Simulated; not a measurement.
# Electron bands of GeSe

A single layer of GeSe with a rectangular cell, 2.6 Å from its lowest to its highest nuclei, a = 4.277 Å and b = 3.974 Å in the plane. The bands below were calculated with the PBE functional (a plane-wave cutoff of 420 eV and 6 × 7 × 1 k-points). Dots are the computed points. Zero is the top of the valence band.

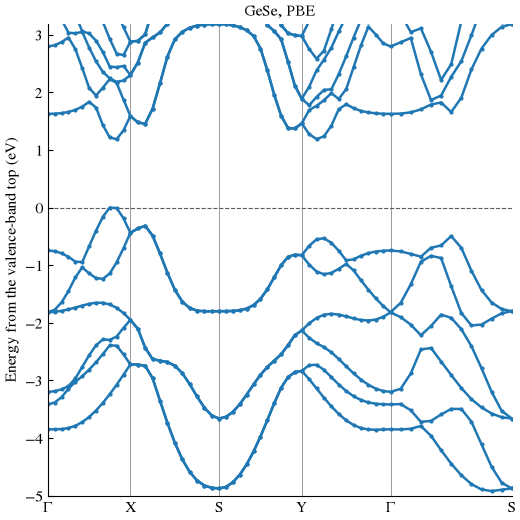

Along this path the valence-band top lies between X and Γ (about 25 % of the way from X) and the conduction-band bottom between X and Γ (about 17 % of the way from X). The gap is 1.19 eV, only 9 meV less than the smallest vertical one. Another minimum, between Y and Γ (about 17 % of the way from Y), lies only 1 meV higher. The uppermost set of filled bands, six in number, spans 4.9 eV on these lines. PBE as a rule gives too small a gap, so the measured one is probably larger. The run leaves out spin–orbit coupling, which splits some of these bands by up to a few tenths of an eV.

Measured cost: 11 s on 4 threads of Arm Neoverse V2, shared host (SCF and bands, PBE, GeSe, 4 atoms, k-mesh 6×7×1, cutoff 420 eV).
